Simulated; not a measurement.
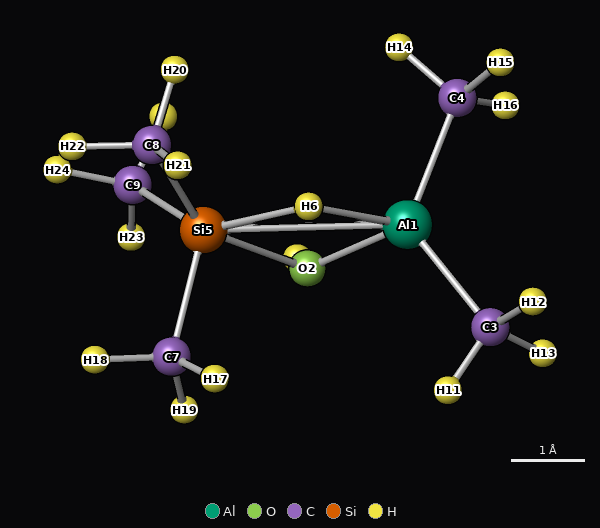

**Figure 1.** The input geometry (ball-and-stick view, seen at a tilt; atoms are numbered from 1 in the order of the input). Sticks mark near contacts.

Run report: C5H17AlOSi, single-point calculation

The run: single-point calculation of C5H17AlOSi. Method and program: RKS BHLYP-D4/def2-TZVPP.

The geometry is a transition state. The reaction was set up to form Al1–H6 and O2–Si5 and to break Al1–O2 and Si5–H6 (atoms counted from 1 in the order of the input); sticks are drawn by distance alone. The geometry comes from this level: PBE0-D4/def2-TZVP.

The input
```yaml
crystal:
  periodic: [false, false, false]
  atoms:
    - {symbol: Al, position_ang: [-1.223414, 0.880776, 0.756168]}
    - {symbol: O, position_ang: [-1.122389, -0.725964, -0.085692]}
    - {symbol: C, position_ang: [-2.319462, 2.207052, -0.166000]}
    - {symbol: C, position_ang: [-1.132690, 0.721128, 2.705013]}
    - {symbol: Si, position_ang: [0.780497, -0.581202, -0.572396]}
    - {symbol: H, position_ang: [0.378350, 0.909834, 0.115697]}
    - {symbol: C, position_ang: [0.486844, -0.325819, -2.398180]}
    - {symbol: C, position_ang: [2.546017, 0.024637, -0.214287]}
    - {symbol: C, position_ang: [0.963340, -2.393454, -0.061062]}
    - {symbol: H, position_ang: [-1.447475, -1.572571, 0.221623]}
    - {symbol: H, position_ang: [-2.179036, 2.172877, -1.250165]}
    - {symbol: H, position_ang: [-2.091828, 3.225224, 0.164941]}
    - {symbol: H, position_ang: [-3.385335, 2.043344, 0.028945]}
    - {symbol: H, position_ang: [-0.384934, -0.007834, 3.033810]}
    - {symbol: H, position_ang: [-0.882147, 1.677876, 3.174657]}
    - {symbol: H, position_ang: [-2.094947, 0.410079, 3.127119]}
    - {symbol: H, position_ang: [0.388515, 0.737488, -2.631632]}
    - {symbol: H, position_ang: [1.342143, -0.708121, -2.962220]}
    - {symbol: H, position_ang: [-0.415446, -0.832298, -2.742417]}
    - {symbol: H, position_ang: [2.756097, 0.013048, 0.860015]}
    - {symbol: H, position_ang: [2.689615, 1.050165, -0.565325]}
    - {symbol: H, position_ang: [3.286201, -0.618572, -0.701180]}
    - {symbol: H, position_ang: [0.183024, -3.041531, -0.468903]}
    - {symbol: H, position_ang: [1.930429, -2.774765, -0.398090]}
    - {symbol: H, position_ang: [0.948131, -2.491796, 1.029662]}
basis:
  gaussian: {orbitals: def2-TZVPP}
hamiltonian: {xc: {name: BHLYP}, dispersion: d4}
```

Run on 4 CPU threads, shared host.

Run as:
```bash
dft run in.yaml --threads 4 --pin off --events-out ev --progress --plain --max-ram 66560MiB --backend cuda --devices 0, --max-vram 37GiB
```

Output
```
Functional definition: BHLYP
  name "BHLYP"
  cite "Becke, J. Chem. Phys. 98, 1372 (1993) doi:10.1063/1.464304"
  cite "Becke, Phys. Rev. A 38, 3098 (1988) doi:10.1103/PhysRevA.38.3098"
  cite "Lee, Yang & Parr, Phys. Rev. B 37, 785 (1988) doi:10.1103/PhysRevB.37.785"
  parameter a = 0.5
  exchange = (1 - a)*b88_x + a*exact_x
  correlation = lyp_c
2900 factors; their error is unknown
mean field evaluation 1: about -21966.8033 eV, gradient 9.5e1 eV
mean field evaluation 2: about -21970.5013 eV, gradient 8.4e1 eV
mean field evaluation 4: about -21985.6238 eV, gradient 3.8e0 eV
mean field evaluation 8: about -21985.6518 eV, gradient 1.3e-1 eV
mean field evaluation 16: about -21985.7305 eV, gradient 2.5e-4 eV
mean field -21985.73053784 eV, -807.9606948022 hartree, gradient 6.8e-5 eV, S^2 0.000000; 0 other end points of the search recorded, 0 dependent functions left out
reference -21985.73082301 eV, -807.9607052821 hartree; 41, 41 occupied and 467, 467 virtual orbitals, 2900 factors
Total energy: -21986.49793512 eV, -807.9888961321 hartree
```

Key numbers

- outcome: converged
- total energy: −21986.4979 eV
- mean-field energy: −21985.7308 eV
- dispersion energy: −0.7671 eV
- SCF solution under orbital rotations: stable
- wall time: 2.2 s (CPU time 3.9 s)
- peak memory: 1.3 GiB

Hardware: one NVIDIA H100 GPU, with 4 threads of AMD EPYC 7R13. The machine and GPU were shared, and the program was a development build.
